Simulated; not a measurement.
# Counting the atoms in a cell of Sr₃SnO

Sr₃SnO (space group Pm3̄m, No. 221), a = 5.092 Å. This is the relaxed structure, by PBEsol.

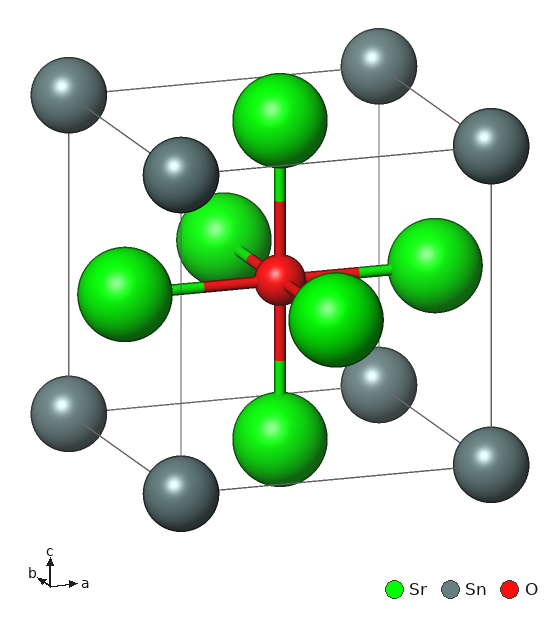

The picture shows more atoms than one cell owns: a corner is shared by eight cells, an edge by four and a face by two. That gives:

| element | place | drawn | share of each | atoms |
| --- | --- | --- | --- | --- |
| Sr | on a face | 6 | 1/2 | 3 |
| Sn | at a corner | 8 | 1/8 | 1 |
| O | inside | 1 | 1 | 1 |

So the cell holds 3 Sr, 1 Sn and 1 O, which is one formula unit of Sr₃SnO.

Its volume is 132.04 Å³ and the atoms in it weigh 397.57 u, so the density is 397.57 × 1.6605 / 132.04 = 5.00 g/cm³.

Measured cost: 23 s on 4 threads of Intel Xeon at 2.50GHz (Skylake/Cascade Lake), shared host (cell relaxation, PBEsol, Sr3SnO, 5 atoms, k-mesh 8×8×8, cutoff 420 eV).
